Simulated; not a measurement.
**Single-point calculation of WS2**

WS2 (P6₃/mmc, 6 atoms in the cell), computed with DFT LDA, scalar-relativistic, plane waves, PAW, PAW set soft_1, no spin polarisation.

The structure derives from an entry of the Crystallography Open Database. Figures and captions count atoms from 1; the log counts them from 0 in places.

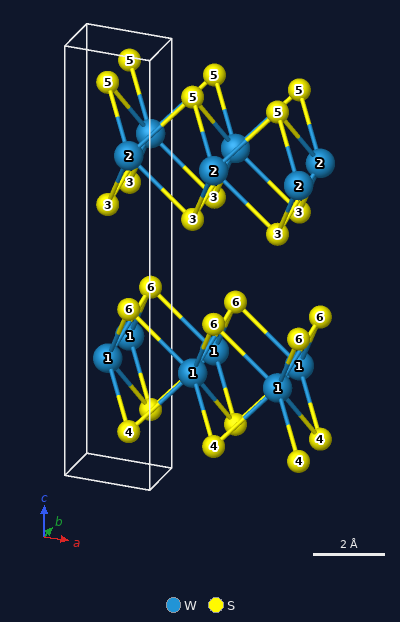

Figure 1. The structure (ball-and-stick view of the cell of the calculation, repeated 3 × 2 × 1, seen slightly off an axis; atoms are numbered from 1 in the order of the input). An atom can appear more than once, as a periodic image. Near neighbours in the periodic cell (some may lie outside the picture): W has 6 S at 2.56 Å; S has 3 W at 2.56 Å.

**The input**
```yaml
crystal:
  lattice:
    - [3.2078374247, 0.0, 0.0]
    - [-1.6039187124, 2.778068701, 0.0]
    - [0.0, 0.0, 12.4678049309]
  atoms:
    - { symbol: W, position: [0.3333333333, 0.6666666667, 0.25] }
    - { symbol: W, position: [0.6666666667, 0.3333333333, 0.75] }
    - { symbol: S, position: [0.3333333333, 0.6666666667, 0.6077145164] }
    - { symbol: S, position: [0.6666666667, 0.3333333333, 0.1077145164] }
    - { symbol: S, position: [0.3333333333, 0.6666666667, 0.8922854836] }
    - { symbol: S, position: [0.6666666667, 0.3333333333, 0.3922854836] }
basis:
  ecutwfc: 420
kpoints:
  mp_grid: { grid: [12, 12, 4] }
hamiltonian:
  xc: lda
  pseudopotentials: { kind: paw, paw: { folder: soft_1 } }
scf:
  occupations: { method: gaussian, width: 0.05 }
output:
  forces: true
  stress: true
  eigenvalues: true
  write_density: true
  write_potential: true
  elf: true
  volumetric_format: npy
```

Launched with:
```bash
dft run input.yaml --threads 2 --pin off --max-ram 4096MiB --backend cpu --events-out ev --progress --plain --runs-dir out
```

**Output**
```
Warning: [file] the record states the generating functional pbe (its physics header spells it `PBE`), which answers neither for hamiltonian.xc's functional nor for the lda family's — results may be inconsistent (PPs are generated against a specific XC)
Warning: [file] the record states the generating functional pbe (its physics header spells it `PBE`), which answers neither for hamiltonian.xc's functional nor for the lda family's — results may be inconsistent (PPs are generated against a specific XC)
Engine: dft, aarch64-unknown-linux-gnu
Pseudopotentials: kind: paw
Pseudopotential: W, paw, valence charge 14, recommended cutoff 420 eV (normal), [file]
Pseudopotential: S, paw, valence charge 6, recommended cutoff 420 eV (normal), [file]
Functional definition: SPW92
  exchange = slater_x
  correlation = pw_c
Crystal: 6 atoms, lattice volume = 111.108 Å³
Basis set: ecut = 420 eV, 2225 PW (Γ)
Bands: 32, of which v1, the nominal top of the filled ones, is band 26 counted from 1 (25 counted from 0)
Symmetry: 24 space group operations
Space group: P63/mmc (ITA 194), of the structure as read, at distance tolerance 4.8e-5 Å
k-points: 57 of 576
Non-local potential: W, projectors of the file, l = 0: 3, l = 1: 2, l = 2: 2, l = 3: 1
Non-local potential: S, projectors of the file, l = 0: 2, l = 1: 2, l = 2: 1
PAW form: soft (Blöchl's): semilocal exchange-correlation on the pseudo side does not see the compensation charge
PAW frozen core: W, regenerated for the run's functional, and the local potential with it (the file was generated under x = pbe(κ = 0.804, μ = 0.2195149727645171), c = pbe(β = 0.06672455060314922))
PAW frozen core: S, regenerated for the run's functional, and the local potential with it (the file was generated under x = pbe(κ = 0.804, μ = 0.2195149727645171), c = pbe(β = 0.06672455060314922))
PAW one-centre angular grid: W, 590 points (default); XC on 64 Gauss nodes
PAW one-centre angular grid: S, 110 points (default); XC on 64 Gauss nodes
Initial density: superposition of atomic densities (chi_scale 0.1, normalization cell, long waves kept (reshape's long-wave potential 0.04 eV rms))
Initial wavefunctions: pseudopotential atomic-orbital guess
Functional: x = slater, c = lda
SCF iter   1: F=—  HF=-23743.833195 eV  |F-HF|=—  |Δ(HF+E_count)|=         —  Δρ=3.51e-2  dr2=2.76e0  ethr=3.10e-3  ⟨swp⟩=7.2  Hψ=9218  notcnv=0
preconditioner: auto → Resta (q_TF=auto, 2.404 Å⁻¹)  ε∞=8.8  [insulator: Δε(μ)=0.643 eV  Ē_g=7.579 eV  σ=0.050 eV  W_gap=1.00  n_scr=26 (ndim 8)  ℏωp=21.1 eV  f_vac=0.000  D(μ)=0.00/eV (n_scr^D=0)  ε∞_Penn≈8.8]
SCF iter   2: F=—  HF=-23743.264821 eV  |F-HF|=—  |Δ(HF+E_count)|=   5.68e-1  Δρ=2.03e-2  dr2=8.83e-1  ethr=3.10e-3  ⟨swp⟩=2.2  Hψ=2703  notcnv=0  defer=88
SCF iter   3: F=—  HF=-23743.026558 eV  |F-HF|=—  |Δ(HF+E_count)|=   2.38e-1  Δρ=4.10e-3  dr2=2.01e-2  ethr=1.70e-3  ⟨swp⟩=2.8  Hψ=3029  notcnv=0  defer=88
SCF iter   4: F=—  HF=-23743.024634 eV  |F-HF|=—  |Δ(HF+E_count)|=   1.92e-3  Δρ=1.89e-3  dr2=1.11e-2  ethr=3.87e-5  ⟨swp⟩=3.6  Hψ=4240  notcnv=0  defer=88
SCF iter   5: F=—  HF=-23743.021872 eV  |F-HF|=—  |Δ(HF+E_count)|=   2.76e-3  Δρ=6.33e-4  dr2=1.24e-3  ethr=2.14e-5  ⟨swp⟩=2.2  Hψ=2490  notcnv=0  defer=88
SCF iter   6: F=—  HF=-23743.021634 eV  |F-HF|=—  |Δ(HF+E_count)|=   2.38e-4  Δρ=6.22e-5  dr2=9.40e-6  ethr=2.38e-6  ⟨swp⟩=2.2  Hψ=2720  notcnv=0  defer=88
SCF iter   7: F=—  HF=-23743.021628 eV  |F-HF|=—  |Δ(HF+E_count)|=   5.73e-6  Δρ=1.54e-5  dr2=3.60e-7  ethr=1.81e-8  ⟨swp⟩=2.2  Hψ=2990  notcnv=0  defer=87
SCF iter   8: F=-23743.021628 eV  HF=-23743.021628 eV  |F-HF|=6.10e-9  |Δ(HF+E_count)|=   1.52e-7  Δρ=4.82e-6  dr2=2.45e-8  ethr=1.92e-10  ⟨swp⟩=16.8  Hψ=15027  notcnv=0
SCF 1 converged in 8 iterations: F = -23743.021628 eV  dr2 = 2.45e-8
  greatest PAW one-centre occupation: 0.999 electrons in one spin orbital (limit 2), on the W atom at site 1 (counted from 0), in its partial waves of l = 0
SCF converged after 8 iterations
Free energy (F): -23743.021628 eV
Harris-Foulkes:  -23743.021628 eV  (|F-HF|=6.10e-9)
Internal energy: -23743.021628 eV  (E = F + TS)
E sigma→0 (E₀):  -23743.021628 eV
Fermi energy:    10.678990 eV
--- Per-component energies (eV) ---
  E_band       = -407.983921
  E_kinetic    = 1246.015589
  E_local      = -2997.728121  (includes V_loc(G=0)·N_el)
  E_nonlocal   = 102.981919
  E_hartree    = 1199.109877
  E_xc         = -876.259325
  E_vxc        = -784.378109  (∫ρ·V_xc dr)
  E_paw        = -18954.422509  (= ΣΔE_a)
  E_vpaw       = -373.095648  (= ΣTr[D̂ρ^β])
  E_aug_tail   = 0.000291  (compensation charges beyond the density's cutoff)
  E_ewald      = -3463.898638
  E_core_change = 1.179289  (= ΣΔE_core)
  E_smearing   = -0.000000  (= −TS)
  E_closure    = 0.000000  (closes the sum)
  Σ components = -23743.021628   (vs F -23743.021628, Δ=0.00e0)
--- Forces (eV/Å), atoms counted from 1 ---
  atom   1  W      0.00000000     0.00000000     0.00000000
  atom   2  W     -0.00000000    -0.00000000     0.00000000
  atom   3  S     -0.00000000    -0.00000000     3.55023779
  atom   4  S      0.00000000    -0.00000000     3.55023779
  atom   5  S     -0.00000000     0.00000000    -3.55023779
  atom   6  S      0.00000000    -0.00000000    -3.55023779
  max |Σ_I F_I| component: 2.72e-17 eV/Å
--- Stress (GPa, compression-positive) ---
      -17.410821      -0.000000       0.000000
       -0.000000     -17.410821       0.000000
        0.000000       0.000000     -35.390771
  P = ⅓ Tr σ = -23.4041 GPa (-234.041 kbar)
--- Band table (eV; the first three rows and the last of 57) ---
  k-point 0: bands = ["-64.0601", "-64.0601", "-28.2097", "-28.2097", "-28.0286", "-28.0286", "-28.0286", "-28.0286", "-4.0869", "-3.5405", "-3.2465", "-2.4391", "3.3986", "4.9119", "6.4328", "8.2947", "8.2947", "8.3333", "8.3333", "9.0161", "9.2465", "9.2465", "9.3763", "9.3763", "9.4661", "10.2981", "12.3487", "12.3487", "12.6707", "12.6707", "12.7384", "12.7384"]
  k-point 1: bands = ["-64.0601", "-64.0601", "-28.2097", "-28.2097", "-28.0286", "-28.0286", "-28.0286", "-28.0286", "-4.0418", "-3.7085", "-3.0433", "-2.5258", "3.5549", "4.5518", "6.8707", "8.2999", "8.2999", "8.3272", "8.3272", "8.4869", "9.2655", "9.2655", "9.3571", "9.3571", "9.8027", "10.2536", "12.3855", "12.3855", "12.5952", "12.5952", "12.7783", "12.7783"]
  k-point 2: bands = ["-64.0601", "-64.0601", "-28.2097", "-28.2097", "-28.0286", "-28.0286", "-28.0286", "-28.0286", "-3.9102", "-3.9102", "-2.7527", "-2.7527", "3.9810", "3.9810", "7.6759", "7.6759", "8.3131", "8.3131", "8.3131", "8.3131", "9.3112", "9.3112", "9.3112", "9.3112", "10.1019", "10.1019", "12.4803", "12.4803", "12.4803", "12.4803", "12.8068", "12.8068"]
  k-point 56: bands = ["-64.0445", "-64.0445", "-28.2293", "-28.2293", "-28.2140", "-28.2140", "-28.1581", "-28.1581", "-1.5877", "-1.5877", "-1.5501", "-1.5501", "5.1620", "5.1620", "5.2302", "5.2302", "6.1579", "6.1579", "6.2243", "6.2243", "7.4488", "7.4488", "7.5381", "7.5381", "10.1278", "10.1278", "12.2851", "12.2851", "12.4552", "12.4552", "13.2141", "13.2141"]
```

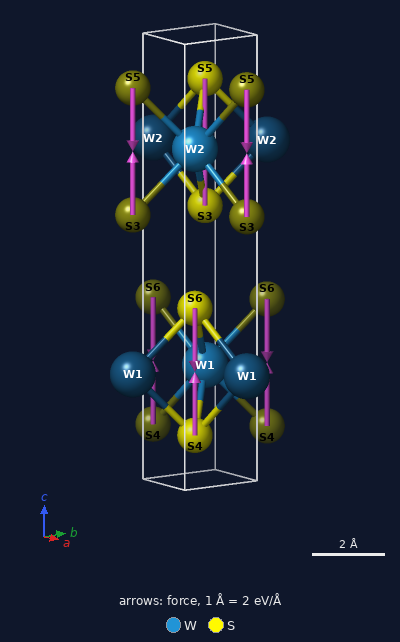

Figure 2. Forces on the atoms as pink arrows (ball-and-stick view of the cell of the calculation, seen slightly off an axis; neighbours outside the cell are drawn fainter; atoms are numbered from 1 in the order of the input). The largest act on all 4 S atoms (3.55 eV/Å). The geometry is not a stationary point of this energy.

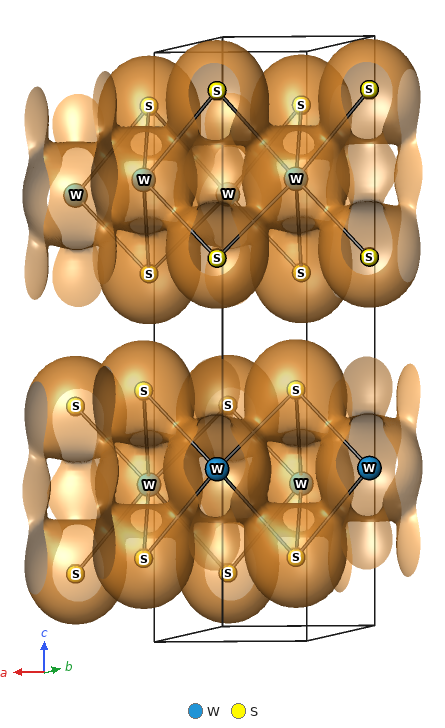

Figure 3. Isosurface of the valence charge density (pseudo) at 0.4 e/Å³ (orange), seen at an oblique angle. Sticks mark near contacts. The outline is the cell set on symmetry axes. At this value the density is joined into sheets; it holds about 75 % of the electrons treated as valence (semicore included). On the grid the lowest density along these lines, outside the cores, is 0.48 e/Å³ (W–S, 2.56 Å). Core electrons are frozen (PAW), so the fields are smoothed inside the atomic spheres.

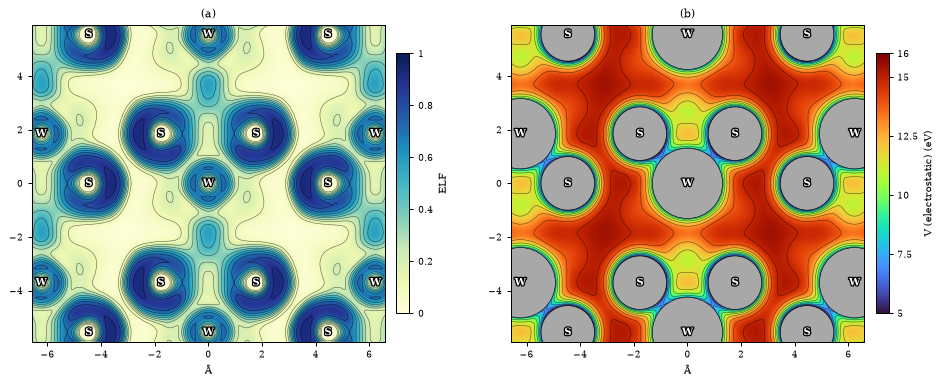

Figure 4. (a) ELF; (b) electrostatic potential energy of an electron on the (110) plane of the conventional cell. Grey discs, where drawn, cover atomic cores. The section cuts through W and S sites. W–S (2.56 Å): the ELF is about 0.50 at the midpoint. The ELF has a maximum of about 0.60 in the space between the atoms. The strong features right at W lie inside the PAW spheres (semicore, d or f shells) and say nothing about bonding. Outside the cores the potential energy rises away from the atoms and is highest about 2.3 Å from the nearest atoms; outside the discs it spans about 10 eV, and its zero is arbitrary.

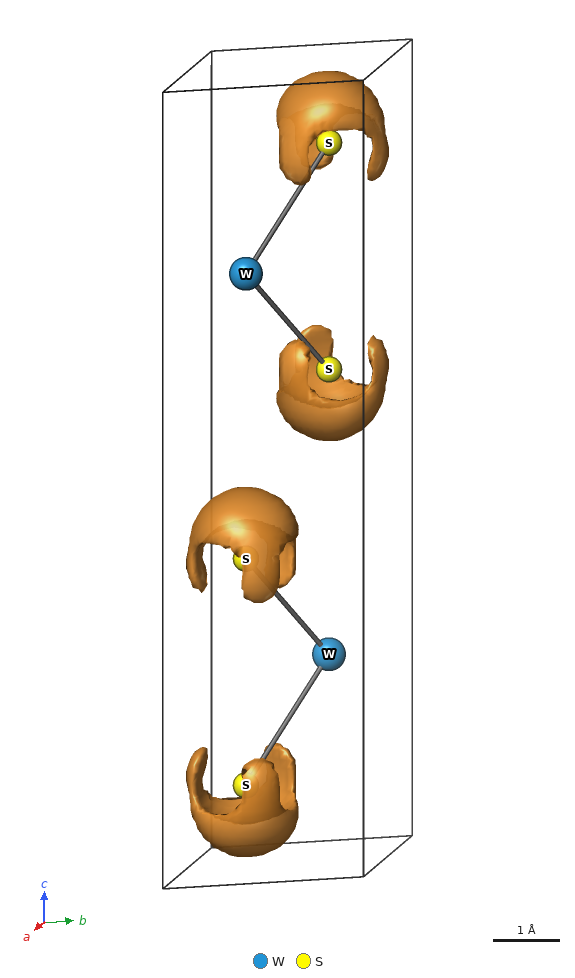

Figure 5. Isosurface of the ELF at 0.85 (orange), seen slightly off an axis. Core shells and regions of very low density are left out. Sticks mark near contacts. The outline is the cell set on symmetry axes. Profiles from the grid: W–S (2.56 Å): the ELF is about 0.50 at the midpoint.

**Key numbers**

- outcome: converged
- space group (tolerance 0.01 Å): P6₃/mmc (194)
- electrons treated: 52
- free energy: −23743.0216 eV
- Fermi energy: 10.679 eV
- gap on the k-point mesh: 0.67 eV
- pressure: −23.40 GPa
- largest force (length of the vector): 3.550 eV/Å
- hardware: 2 threads of Arm Neoverse V1, 24 GiB of memory available, shared host
- wall time: 8.9 s (CPU time 17 s)
- peak memory: 0.44 GiB

**Notes**

The program warns: the PAW datasets were made with another functional. Spin–orbit coupling is left out, which matters for W.
